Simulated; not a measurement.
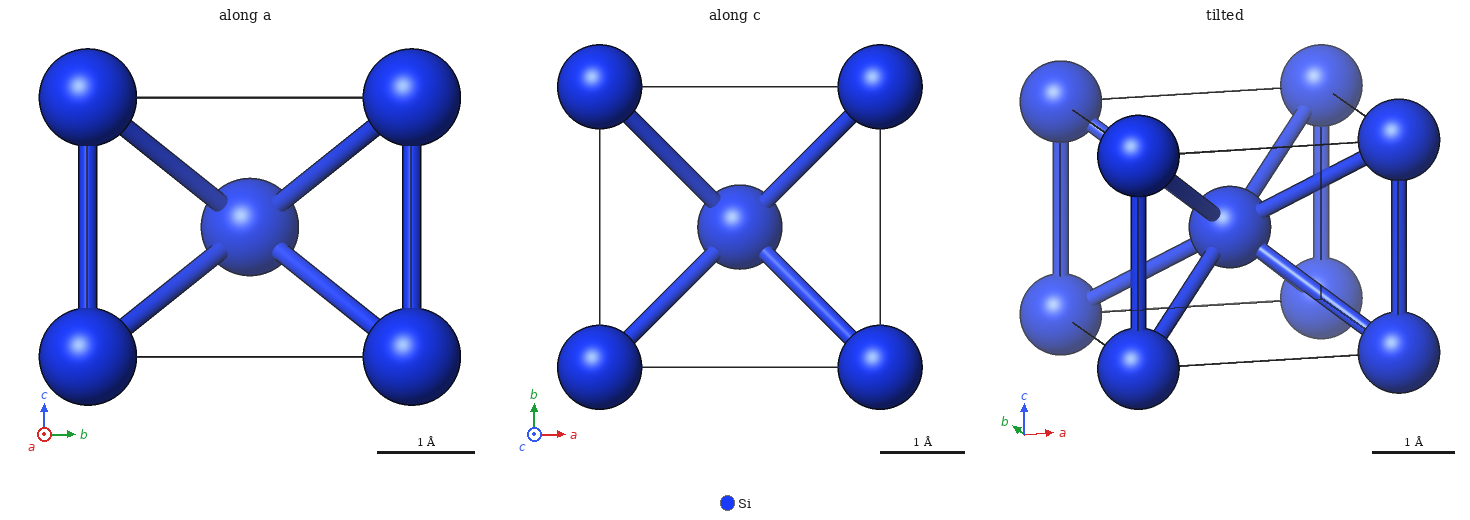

This ball-and-stick model is shown along the a axis, along the c axis and slightly off an axis. The frame is the conventional unit cell; atoms at its boundary are shown with their periodic copies. Cell: a = 3.340 Å, b = 3.340 Å, c = 2.671 Å, α = 90.00°, β = 90.00°, γ = 90.00°.

What can be read from this drawing?

The element is silicon. The structure has I4/mmm (No. 139) symmetry and a body-centred tetragonal lattice. The cell holds two atoms. Around each Si lie ten Si at about 2.7 Å. The bonds build a three-dimensional framework.

The starting point was a structure listed in the Materials Project. The cell was then strained or its atoms displaced on purpose. It was the input of a calculation with the program.

Timing: the PBE single point behind this took 6.4 s of wall time on one thread (processor not recorded). The program was a development build.
